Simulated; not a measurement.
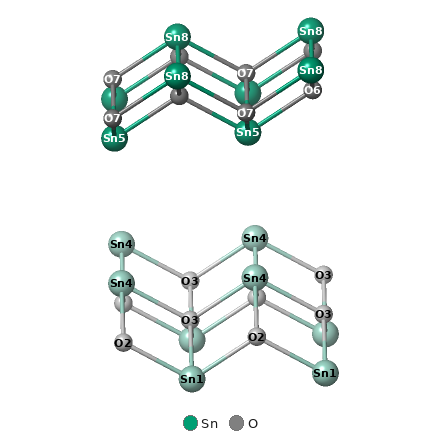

The system is a bilayer of two SnO sheets, the upper one turned by 180 degrees about the normal (8 atoms in the cell); the picture shows the structure at the first grid point; the lower layer is drawn fainter. The upper layer of a bilayer is slid over the lower one; relaxed at each slide: nothing; the origin of the map has Sn5 above Sn4; the distance between the facing planes is held at 4.35 Å. Places are given modulo a cell vector. The map is drawn in real space over the plane of the slide. Grid: 8 × 8 points; 15 points were computed and 49 follow by symmetry. All energies are given in mJ/m² relative to the lowest grid point. At a held distance the lowest stacking need not be the one that binds best once the distance relaxes. These are results of an electronic-structure code, DFT PBE+D3(BJ), scalar-relativistic, plane waves, PAW, not measurements. Settings: cutoff 420 eV, k-mesh 7×7×1, gaussian smearing 0.05 eV, no spin polarisation.

Its coordinates:

```
CELL_PARAMETERS angstrom
3.82016 0.00000 0.00000
0.00000 3.82016 0.00000
0.00000 0.00000 22.22608
ATOMIC_POSITIONS crystal
Sn 0.74999 0.24999 0.20246
O 0.24999 0.24999 0.25562
O 0.74999 0.74999 0.25562
Sn 0.24999 0.74999 0.30878
Sn 0.24999 0.74999 0.50450
O 0.74999 0.74999 0.55766
O 0.24999 0.24999 0.55766
Sn 0.74999 0.24999 0.61082
```

Range: slide of the upper layer along the first cell vector from 0.000 to 0.875; slide of the upper layer along the second cell vector from 0.000 to 0.875.

What will the energy surface look like?

The lowest grid point is at (4/8, 4/8) of the cell vectors. No other kind of well shows on this grid. The highest grid point, (0/8, 0/8) of the cell vectors, lies 65.1 mJ/m² above the lowest. On the interpolated surface the easiest way out of the lowest well to its copy in the next cell or period passes a barrier of about 20 mJ/m². Facing atoms of the upper layer at the lowest point: Sn above Sn of a deeper plane, the O behind them above O; at the highest: Sn above Sn, the O behind them above O.

```csv
"second ↓, first →",0/8,1/8,2/8,3/8,4/8,5/8,6/8,7/8
7/8,58.2,52.0,37.2,23.1,17.4,23.1,37.2,52.0
6/8,42.1,37.2,25.7,14.5,10.0,14.5,25.7,37.2
5/8,26.6,23.1,14.5,6.2,2.9,6.2,14.5,23.1
4/8,20.4,17.4,10.0,2.9,0.0,2.9,10.0,17.4
3/8,26.6,23.1,14.5,6.2,2.9,6.2,14.5,23.1
2/8,42.1,37.2,25.7,14.5,10.0,14.5,25.7,37.2
1/8,58.2,52.0,37.2,23.1,17.4,23.1,37.2,52.0
0/8,65.1,58.2,42.1,26.6,20.4,26.6,42.1,58.2
```

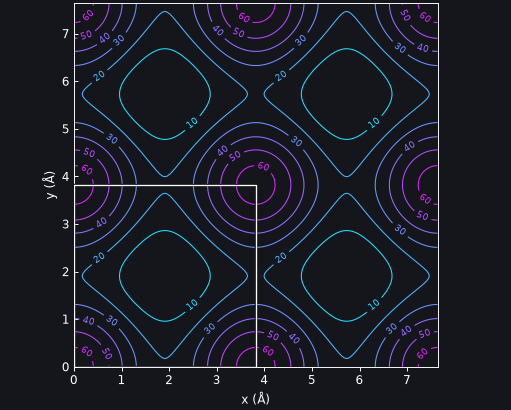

Drawn: contour lines labelled in mJ/m², the outline of one cell of the 2 × 2 shown. Between grid points the surface is interpolated.

Time for the 15 points that were run: 7.7 min on 2 threads of Arm Neoverse N1 (shared host).

PAW datasets: the set soft_1.
